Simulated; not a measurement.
# CH6B2ClN: a spread of methods and bases

Aim: run CH6B2ClN under a spread of inputs, and see what each costs and gives.

Program: an electronic-structure code, Gaussian basis. Level of theory: the settings change from run to run. These are calculated values, not measurements.

## 1. The molecule

An earlier PBE0-D4 in a triple-zeta def2 set relaxation fixed the geometry.

SMILES `BC(Cl)BN`, 11 atoms, charge 0, spin multiplicity 1.

Atoms are counted from 1 here; the program's logs count them from 0.

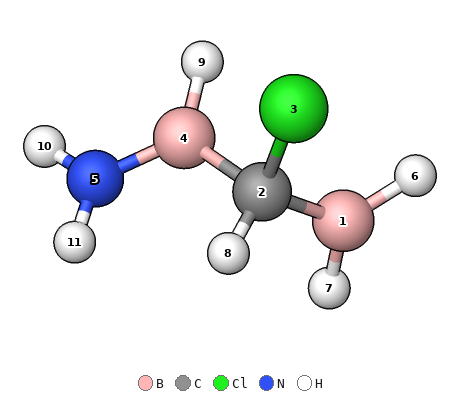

The structure; boron pink, carbon grey, chlorine green, nitrogen blue, hydrogen white; atoms are numbered from 1 in the order of the file.

## 2. r2SCAN/def2-SVP

Options: atoms shaken by 0.15 Å, density fitting with def2-universal-jkfit, rVV10 dispersion, high accuracy.

The input, in.yaml:

```yaml
crystal:
  periodic: [false, false, false]
  atoms:
    - {symbol: B, position_ang: [1.260759, 0.272938, 0.897756]}
    - {symbol: C, position_ang: [0.246695, -0.349698, 0.804332]}
    - {symbol: Cl, position_ang: [-0.647368, -1.493351, 1.871427]}
    - {symbol: B, position_ang: [-1.021681, 0.279029, -0.283290]}
    - {symbol: N, position_ang: [-0.646223, 0.179948, -1.958911]}
    - {symbol: H, position_ang: [0.920029, 0.845436, 2.644733]}
    - {symbol: H, position_ang: [2.097144, 0.800907, 0.435234]}
    - {symbol: H, position_ang: [0.566884, -1.170192, 0.122814]}
    - {symbol: H, position_ang: [-1.622910, 0.965535, -0.067457]}
    - {symbol: H, position_ang: [-1.416917, 0.561706, -2.160603]}
    - {symbol: H, position_ang: [0.065564, -0.626066, -2.167599]}
basis:
  gaussian: {orbitals: def2-SVP, fitting: {mean_field: def2-universal-jkfit}}
hamiltonian: {xc: {name: r2SCAN}, dispersion: rvv10}
accuracy: high
output: {forces: true}
```

Run with:

```console
> dft run in.yaml --threads 4 --pin off --events-out ev --progress --plain --max-ram 10444MiB
```

Log:

```text
Functional definition: r2SCAN+rVV10
  name "r2SCAN+rVV10"
  cite "Furness, Kaplan, Ning, Perdew & Sun, J. Phys. Chem. Lett. 11, 8208 (2020) doi:10.1021/acs.jpclett.0c02405"
  cite "Furness, Kaplan, Ning, Perdew & Sun, J. Phys. Chem. Lett. 11, 9248 (2020) doi:10.1021/acs.jpclett.0c03077"
  cite "Vydrov & Van Voorhis, J. Chem. Phys. 133, 244103 (2010) doi:10.1063/1.3521275"
  cite "Sabatini, Gorni & de Gironcoli, Phys. Rev. B 87, 041108(R) (2013) doi:10.1103/PhysRevB.87.041108"
  cite "Ning et al., Phys. Rev. B 106, 075422 (2022) doi:10.1103/PhysRevB.106.075422"
  parent "r2scan"
  parameter k0 = 0.174
  parameter k1 = 0.065
  parameter a1 = 4.9479
  exchange = r2scan_x(k0 = k0, k1 = k1, a1 = a1)
  correlation = r2scan_c + rvv10(11.95, 0.0093)
538 factors; integrals over basis functions are off by at most 4.7e-1 eV
mean field evaluation 1: about -16464.8249 eV, gradient 7.5e1 eV
mean field evaluation 2: about -16417.2889 eV, gradient 1.4e2 eV
mean field evaluation 4: about -16477.4865 eV, gradient 1.6e1 eV
mean field evaluation 8: about -16478.1560 eV, gradient 1.9e-1 eV
mean field evaluation 16: about -16478.1599 eV, gradient 4.1e-5 eV
mean field -16478.15992729 eV, -605.5612080300 hartree, gradient 6.2e-8 eV, S^2 0.000000; 0 other end points of the search recorded, 0 dependent functions left out
the calculation of the forces begins
reference -16478.15992809 eV, -605.5612080594 hartree; 23, 23 occupied and 81, 81 virtual orbitals, 538 factors
Total energy: -16478.15992809 eV, -605.5612080594 hartree
Atom 0 at     1.260759     0.272938     0.897756 Å, force    14.107647    11.940338     7.420671 eV/Å
Atom 1 at     0.246695    -0.349698     0.804332 Å, force   -19.291512   -12.056750    -5.540065 eV/Å
Atom 2 at    -0.647368    -1.493351     1.871427 Å, force    -0.759391     0.042298     1.402361 eV/Å
Atom 3 at    -1.021681     0.279029    -0.283290 Å, force    13.172218    -9.604432    -6.979352 eV/Å
Atom 4 at    -0.646223     0.179948    -1.958911 Å, force     8.677471    -5.268609     9.881259 eV/Å
Atom 5 at     0.920029     0.845436     2.644733 Å, force     1.133342    -0.681959    -2.186732 eV/Å
Atom 6 at     2.097144     0.800907     0.435234 Å, force     2.379780     1.300887    -1.652055 eV/Å
Atom 7 at     0.566884    -1.170192     0.122814 Å, force     0.075348    -0.047765    -0.810010 eV/Å
Atom 8 at    -1.622910     0.965535    -0.067457 Å, force    -8.828361     8.939286     3.462159 eV/Å
Atom 9 at    -1.416917     0.561706    -2.160603 Å, force    -7.861642     3.124685    -4.557819 eV/Å
Atom 10 at     0.065564    -0.626066    -2.167599 Å, force    -2.804899     2.312021    -0.440416 eV/Å
Dipole moment:    -0.145346    -0.195856    -0.849095 e Å
```

Run time: 6.5 s. Hardware: 4 threads of Intel Xeon 6975P-C, shared host.

Largest force 23.414 eV/Å, dipole 4.24 D.

## 3. r2SCAN/def2-TZVPP

Set apart from the defaults: density fitting with def2-universal-jkfit, a point charge of 1.00 e beside it, rVV10 dispersion, the search for lower states set to off.

The input, in.yaml:

```yaml
crystal:
  periodic: [false, false, false]
  atoms:
    - {symbol: B, position_ang: [1.250997, 0.503586, 1.130999]}
    - {symbol: C, position_ang: [0.303236, -0.583569, 0.601880]}
    - {symbol: Cl, position_ang: [-0.632242, -1.488631, 1.843766]}
    - {symbol: B, position_ang: [-0.786509, 0.177245, -0.288848]}
    - {symbol: N, position_ang: [-0.824599, -0.003713, -1.660965]}
    - {symbol: H, position_ang: [1.157329, 0.951731, 2.232649]}
    - {symbol: H, position_ang: [2.055064, 0.953892, 0.364582]}
    - {symbol: H, position_ang: [0.815073, -1.325370, -0.017164]}
    - {symbol: H, position_ang: [-1.574191, 0.913894, 0.225286]}
    - {symbol: H, position_ang: [-1.501013, 0.453856, -2.247966]}
    - {symbol: H, position_ang: [-0.197645, -0.609922, -2.163520]}
basis:
  gaussian: {orbitals: def2-TZVPP, fitting: {mean_field: def2-universal-jkfit}, point_charges: [{charge: 1.00, position_ang: [7.050, -0.717, 0.150]}]}
hamiltonian: {xc: {name: r2SCAN}, dispersion: rvv10}
scf: {lower_state_search: off}
```

The command is unchanged.

Log:

```text
Functional definition: r2SCAN+rVV10
  name "r2SCAN+rVV10"
  cite "Furness, Kaplan, Ning, Perdew & Sun, J. Phys. Chem. Lett. 11, 8208 (2020) doi:10.1021/acs.jpclett.0c02405"
  cite "Furness, Kaplan, Ning, Perdew & Sun, J. Phys. Chem. Lett. 11, 9248 (2020) doi:10.1021/acs.jpclett.0c03077"
  cite "Vydrov & Van Voorhis, J. Chem. Phys. 133, 244103 (2010) doi:10.1063/1.3521275"
  cite "Sabatini, Gorni & de Gironcoli, Phys. Rev. B 87, 041108(R) (2013) doi:10.1103/PhysRevB.87.041108"
  cite "Ning et al., Phys. Rev. B 106, 075422 (2022) doi:10.1103/PhysRevB.106.075422"
  parent "r2scan"
  parameter k0 = 0.174
  parameter k1 = 0.065
  parameter a1 = 4.9479
  exchange = r2scan_x(k0 = k0, k1 = k1, a1 = a1)
  correlation = r2scan_c + rvv10(11.95, 0.0093)
these checks for a lower state are left out or cut short: stability, starts, cluster_reference, orbital_swaps, neighbouring_geometries, increment
538 factors; integrals over basis functions are off by at most 1.4e0 eV
mean field evaluation 1: about -16484.4846 eV, gradient 7.7e1 eV
mean field evaluation 2: about -16460.3392 eV, gradient 1.2e2 eV
mean field evaluation 4: about -16497.1278 eV, gradient 9.5e0 eV
mean field evaluation 8: about -16497.3632 eV, gradient 2.7e-1 eV
mean field evaluation 16: about -16497.3633 eV, gradient 2.2e-5 eV
mean field -16497.36333571 eV, -606.2669202728 hartree, gradient 4.2e-6 eV, S^2 0.000000; 0 other end points of the search recorded, 0 dependent functions left out
reference -16497.36334945 eV, -606.2669207777 hartree; 23, 23 occupied and 227, 227 virtual orbitals, 538 factors
Total energy: -16497.36334945 eV, -606.2669207777 hartree
Checks for a lower state left out: stability, starts, cluster_reference, orbital_swaps, neighbouring_geometries, increment
```

Wall time 1.1 s (4 threads of Intel Xeon 6975P-C, shared host).

## 4. revPBE0/6-31++G**

Set apart from the defaults: unrestricted orbitals.

in.yaml: that of step 3 with these lines changed.

```diff
@@ -15,4 +15,4 @@
 basis:
-  gaussian: {orbitals: def2-TZVPP, fitting: {mean_field: def2-universal-jkfit}, point_charges: [{charge: 1.00, position_ang: [7.050, -0.717, 0.150]}]}
-hamiltonian: {xc: {name: r2SCAN}, dispersion: rvv10}
-scf: {lower_state_search: off}
+  gaussian: {orbitals: "6-31++G**"}
+magnetization: {spin_polarized: true, initial_magnetization: 0}
+hamiltonian: {xc: {name: revPBE0}}
```

The command is unchanged.

Log:

```text
Functional definition: revPBE0
  name "revPBE0"
  cite "Zhang & Yang, Phys. Rev. Lett. 80, 890 (1998) doi:10.1103/PhysRevLett.80.890"
  cite "Adamo & Barone, J. Chem. Phys. 110, 6158 (1999) doi:10.1063/1.478522"
  cite "Perdew, Burke & Ernzerhof, Phys. Rev. Lett. 77, 3865 (1996) doi:10.1103/PhysRevLett.77.3865"
  parameter a = 0.25
  parameter kappa = 1.245
  parameter beta = 0.06672455060314922
  exchange = (1 - a)*pbe_x(kappa = kappa, mu = beta*pi^2/3) + a*exact_x
  correlation = pbe_c(beta = beta)
1386 factors; their error is unknown
mean field evaluation 1: about -16486.7229 eV, gradient 4.8e1 eV
mean field evaluation 2: about -16478.3324 eV, gradient 6.2e1 eV
mean field evaluation 4: about -16496.8663 eV, gradient 3.3e0 eV
mean field evaluation 8: about -16496.9202 eV, gradient 2.1e-2 eV
mean field evaluation 16: about -16496.9721 eV, gradient 1.7e-5 eV
mean field -16496.97213122 eV, -606.2525437729 hartree, gradient 1.7e-5 eV, S^2 0.000000; 0 other end points of the search recorded, 0 dependent functions left out
reference -16496.97221847 eV, -606.2525469793 hartree; 23, 23 occupied and 112, 112 virtual orbitals, 1386 factors
Total energy: -16496.97221847 eV, -606.2525469793 hartree
```

Wall time 1.3 s (4 threads of Intel Xeon 6975P-C, shared host).

⟨S²⟩ 0.000.

## 5. BHLYP/ANO-RCC-VTZP

This run has atoms shaken by 0.03 Å, a grid of angular degree 47, D3(BJ) with three-body dispersion, high accuracy, the search for lower states set to light.

The input, in.yaml:

```yaml
crystal:
  periodic: [false, false, false]
  atoms:
    - {symbol: B, position_ang: [1.213097, 0.498863, 1.149527]}
    - {symbol: C, position_ang: [0.361193, -0.543384, 0.589430]}
    - {symbol: Cl, position_ang: [-0.635867, -1.535357, 1.876743]}
    - {symbol: B, position_ang: [-0.781731, 0.107797, -0.251045]}
    - {symbol: N, position_ang: [-0.826991, -0.029788, -1.702737]}
    - {symbol: H, position_ang: [1.138860, 0.951725, 2.229334]}
    - {symbol: H, position_ang: [2.031898, 0.931298, 0.343378]}
    - {symbol: H, position_ang: [0.836864, -1.302397, -0.017736]}
    - {symbol: H, position_ang: [-1.600056, 0.940155, 0.271438]}
    - {symbol: H, position_ang: [-1.484162, 0.487807, -2.219979]}
    - {symbol: H, position_ang: [-0.174100, -0.645232, -2.160816]}
basis:
  gaussian: {orbitals: ANO-RCC-VTZP, final_grid: {core_spheres: 20, valence_spheres: 16, degree: 47}}
hamiltonian: {xc: {name: BHLYP}, dispersion: d3bjatm}
accuracy: high
scf: {lower_state_search: light}
output: {forces: true}
```

Same command.

Log:

```text
Functional definition: BHLYP
  name "BHLYP"
  cite "Becke, J. Chem. Phys. 98, 1372 (1993) doi:10.1063/1.464304"
  cite "Becke, Phys. Rev. A 38, 3098 (1988) doi:10.1103/PhysRevA.38.3098"
  cite "Lee, Yang & Parr, Phys. Rev. B 37, 785 (1988) doi:10.1103/PhysRevB.37.785"
  parameter a = 0.5
  exchange = (1 - a)*b88_x + a*exact_x
  correlation = lyp_c
4564 factors; integrals over basis functions are off by at most 3.7e-9 eV
mean field evaluation 1: about -16534.6805 eV, gradient 5.3e1 eV
mean field evaluation 2: about -16534.2733 eV, gradient 5.3e1 eV
mean field evaluation 4: about -16540.2507 eV, gradient 1.8e0 eV
mean field evaluation 8: about -16540.5712 eV, gradient 2.4e-1 eV
mean field evaluation 16: about -16540.5713 eV, gradient 2.4e-4 eV
mean field -16540.57134013 eV, -607.8547851479 hartree, gradient 5.2e-8 eV, S^2 0.000000; 0 other end points of the search recorded, 0 dependent functions left out
the calculation of the forces begins
reference -16540.57137506 eV, -607.8547864314 hartree; 23, 23 occupied and 215, 215 virtual orbitals, 4564 factors
Total energy: -16540.88850385 eV, -607.8664406996 hartree
Relativity: scalar
Atom 0 at     1.213097     0.498863     1.149527 Å, force     2.155953     1.692216    -0.091305 eV/Å
Atom 1 at     0.361193    -0.543384     0.589430 Å, force    -2.075908    -2.678087     0.135862 eV/Å
Atom 2 at    -0.635867    -1.535357     1.876743 Å, force     0.592462     0.510484    -0.709183 eV/Å
Atom 3 at    -0.781731     0.107797    -0.251045 Å, force    -1.503890     1.877853    -2.368239 eV/Å
Atom 4 at    -0.826991    -0.029788    -1.702737 Å, force     0.937248    -0.518235     3.686376 eV/Å
Atom 5 at     1.138860     0.951725     2.229334 Å, force    -0.062444     0.028480     0.095191 eV/Å
Atom 6 at     2.031898     0.931298     0.343378 Å, force    -0.518914    -0.108305     0.674413 eV/Å
Atom 7 at     0.836864    -1.302397    -0.017736 Å, force     0.167550     0.056553     0.168350 eV/Å
Atom 8 at    -1.600056     0.940155     0.271438 Å, force     1.145899    -1.381972    -0.708196 eV/Å
Atom 9 at    -1.484162     0.487807    -2.219979 Å, force    -0.267419     0.033416    -0.661725 eV/Å
Atom 10 at    -0.174100    -0.645232    -2.160816 Å, force    -0.570537     0.487596    -0.221544 eV/Å
Dipole moment:     0.169845     0.108128    -0.640196 e Å
```

Run time: 2 min. Hardware: 4 threads of Intel Xeon 6975P-C, shared host; peak memory 2.2 GiB.

Largest force 3.839 eV/Å, dipole 3.22 D.

## 6. SVWN5/6-31G

The input, in.yaml:

```yaml
crystal:
  periodic: [false, false, false]
  atoms:
    - {symbol: B, position_ang: [1.250997, 0.503586, 1.130999]}
    - {symbol: C, position_ang: [0.303236, -0.583569, 0.601880]}
    - {symbol: Cl, position_ang: [-0.632242, -1.488631, 1.843766]}
    - {symbol: B, position_ang: [-0.786509, 0.177245, -0.288848]}
    - {symbol: N, position_ang: [-0.824599, -0.003713, -1.660965]}
    - {symbol: H, position_ang: [1.157329, 0.951731, 2.232649]}
    - {symbol: H, position_ang: [2.055064, 0.953892, 0.364582]}
    - {symbol: H, position_ang: [0.815073, -1.325370, -0.017164]}
    - {symbol: H, position_ang: [-1.574191, 0.913894, 0.225286]}
    - {symbol: H, position_ang: [-1.501013, 0.453856, -2.247966]}
    - {symbol: H, position_ang: [-0.197645, -0.609922, -2.163520]}
basis:
  gaussian: {orbitals: 6-31G}
hamiltonian: {xc: {name: SVWN5}}
output: {forces: true}
```

The command is unchanged.

Log:

```text
Functional definition: SVWN5
  name "SVWN5"
  cite "Dirac, Proc. Camb. Phil. Soc. 26, 376 (1930) doi:10.1017/S0305004100016108"
  cite "Slater, Phys. Rev. 81, 385 (1951) doi:10.1103/PhysRev.81.385"
  cite "Vosko, Wilk & Nusair, Can. J. Phys. 58, 1200 (1980) doi:10.1139/p80-159"
  exchange = slater_x
  correlation = vwn5_c
843 factors; integrals over basis functions are off by at most 2.2e-4 eV
mean field evaluation 1: about -16410.5580 eV, gradient 6.4e1 eV
mean field evaluation 2: about -16387.4574 eV, gradient 1.1e2 eV
mean field evaluation 4: about -16419.5225 eV, gradient 9.1e0 eV
mean field evaluation 8: about -16419.7146 eV, gradient 1.1e-1 eV
mean field evaluation 16: about -16419.7146 eV, gradient 2.0e-5 eV
mean field -16419.71464055 eV, -603.4133833581 hartree, gradient 2.0e-5 eV, S^2 0.000000; 0 other end points of the search recorded, 0 dependent functions left out
the calculation of the forces begins
reference -16419.71466892 eV, -603.4133844003 hartree; 23, 23 occupied and 38, 38 virtual orbitals, 843 factors
Total energy: -16419.71466892 eV, -603.4133844003 hartree
Atom 0 at     1.250997     0.503586     1.130999 Å, force    -0.381095    -0.330410    -0.317726 eV/Å
Atom 1 at     0.303236    -0.583569     0.601880 Å, force     0.650000     1.110956    -0.645886 eV/Å
Atom 2 at    -0.632242    -1.488631     1.843766 Å, force    -0.860361    -0.794081     1.125074 eV/Å
Atom 3 at    -0.786509     0.177245    -0.288848 Å, force     0.300852     0.005145     0.110612 eV/Å
Atom 4 at    -0.824599    -0.003713    -1.660965 Å, force     0.039244     0.043768     0.467263 eV/Å
Atom 5 at     1.157329     0.951731     2.232649 Å, force    -0.032886     0.102100     0.279954 eV/Å
Atom 6 at     2.055064     0.953892     0.364582 Å, force     0.200471     0.127776    -0.184160 eV/Å
Atom 7 at     0.815073    -1.325370    -0.017164 Å, force     0.252287    -0.286394    -0.340717 eV/Å
Atom 8 at    -1.574191     0.913894     0.225286 Å, force    -0.162987     0.122719     0.128381 eV/Å
Atom 9 at    -1.501013     0.453856    -2.247966 Å, force    -0.517256     0.358481    -0.325461 eV/Å
Atom 10 at    -0.197645    -0.609922    -2.163520 Å, force     0.511729    -0.460059    -0.297334 eV/Å
Dipole moment:     0.086055     0.066227    -0.857812 e Å
```

Run time: 0.4 s. Hardware: 4 threads of Intel Xeon 6975P-C, shared host.

Largest force 1.624 eV/Å, dipole 4.15 D.

## 7. B2GP-PLYP/cc-pVTZ-DK

Options: charge +1, multiplicity 2, atoms shaken by 0.08 Å, density fitting with cc-pVTZ-jkfit.

The input, in.yaml:

```yaml
crystal:
  periodic: [false, false, false]
  atoms:
    - {symbol: B, position_ang: [1.185270, 0.480745, 1.188729]}
    - {symbol: C, position_ang: [0.377385, -0.577977, 0.608456]}
    - {symbol: Cl, position_ang: [-0.622253, -1.447615, 1.760903]}
    - {symbol: B, position_ang: [-0.774278, 0.241831, -0.364791]}
    - {symbol: N, position_ang: [-0.844680, 0.164935, -1.660689]}
    - {symbol: H, position_ang: [1.316752, 0.936456, 2.278725]}
    - {symbol: H, position_ang: [2.103208, 1.004938, 0.336601]}
    - {symbol: H, position_ang: [0.795459, -1.325429, 0.178342]}
    - {symbol: H, position_ang: [-1.538783, 1.046647, 0.323500]}
    - {symbol: H, position_ang: [-1.463929, 0.487476, -2.392503]}
    - {symbol: H, position_ang: [-0.154322, -0.700357, -2.299432]}
basis:
  gaussian: {orbitals: cc-pVTZ-DK, fitting: {mean_field: cc-pVTZ-jkfit}}
total_charge: 1
magnetization: {spin_polarized: true, initial_magnetization: 1}
hamiltonian: {xc: {name: B2GP-PLYP}}
output: {forces: true}
```

Launched as before.

Log:

```text
Functional definition: B2GP-PLYP
  name "B2GP-PLYP"
  cite "Karton, Tarnopolsky, Lamère, Schatz & Martin, J. Phys. Chem. A 112, 12868 (2008) doi:10.1021/jp801805p"
  cite "Becke, Phys. Rev. A 38, 3098 (1988) doi:10.1103/PhysRevA.38.3098"
  cite "Lee, Yang & Parr, Phys. Rev. B 37, 785 (1988) doi:10.1103/PhysRevB.37.785"
  parameter a = 0.65
  parameter c = 0.36
  exchange = (1 - a)*b88_x + a*exact_x
  correlation = (1 - c)*lyp_c + c*(mp2_os + mp2_ss)
617 factors; integrals over basis functions are off by at most 7.1e-1 eV
mean field evaluation 1: about -16502.6580 eV, gradient 4.6e1 eV
mean field evaluation 2: about -16502.6577 eV, gradient 4.6e1 eV
mean field evaluation 4: about -16510.6819 eV, gradient 1.6e1 eV
mean field evaluation 8: about -16512.2900 eV, gradient 1.2e0 eV
mean field evaluation 16: about -16512.5135 eV, gradient 2.0e-1 eV
mean field evaluation 32: about -16512.5233 eV, gradient 2.6e-4 eV
mean field -16512.52325124 eV, -606.8240368927 hartree, gradient 7.0e-6 eV, S^2 0.760835; 5 other end points of the search recorded, 0 dependent functions left out
9 core orbitals not correlated: weight in the atoms' cores, before any rotation towards them, 1.000 or more for the frozen orbitals, at most 0.000 for the correlated occupied ones
reference -16512.52338532 eV, -606.8240418202 hartree; 14, 13 occupied and 215, 216 virtual orbitals, 617 factors
second order -23.97090643 eV of doubles, -0.00000000 eV of singles
the calculation of the forces begins
Total energy: -16521.15291164 eV, -607.1411710630 hartree
Relativity: scalar
Atom 0 at     1.185270     0.480745     1.188729 Å, force     4.895025     4.681914    -0.322194 eV/Å
Atom 1 at     0.377385    -0.577977     0.608456 Å, force    -5.279310     0.706744     2.553636 eV/Å
Atom 2 at    -0.622253    -1.447615     1.760903 Å, force    -0.014071     0.220365     0.039538 eV/Å
Atom 3 at    -0.774278     0.241831    -0.364791 Å, force    -1.996860     2.884408     3.699915 eV/Å
Atom 4 at    -0.844680     0.164935    -1.660689 Å, force     3.351730    -5.103946    -6.051475 eV/Å
Atom 5 at     1.316752     0.936456     2.278725 Å, force    -0.762272    -0.404159    -0.119947 eV/Å
Atom 6 at     2.103208     1.004938     0.336601 Å, force    -1.933994    -1.270835     1.426755 eV/Å
Atom 7 at     0.795459    -1.325429     0.178342 Å, force     3.093866    -4.337461    -3.678127 eV/Å
Atom 8 at    -1.538783     1.046647     0.323500 Å, force     1.446382    -1.464576    -0.983737 eV/Å
Atom 9 at    -1.463929     0.487476    -2.392503 Å, force    -0.207222     0.579212     0.664301 eV/Å
Atom 10 at    -0.154322    -0.700357    -2.299432 Å, force    -2.593274     3.508335     2.771336 eV/Å
Dipole moment:     0.054017    -0.090115    -0.622966 e Å
```

It took 13 s on 4 threads of Intel Xeon 6975P-C, shared host; peak memory 1 GiB.

Largest force 8.597 eV/Å, ⟨S²⟩ 0.761.

(Part 1 of 2 ends here.)
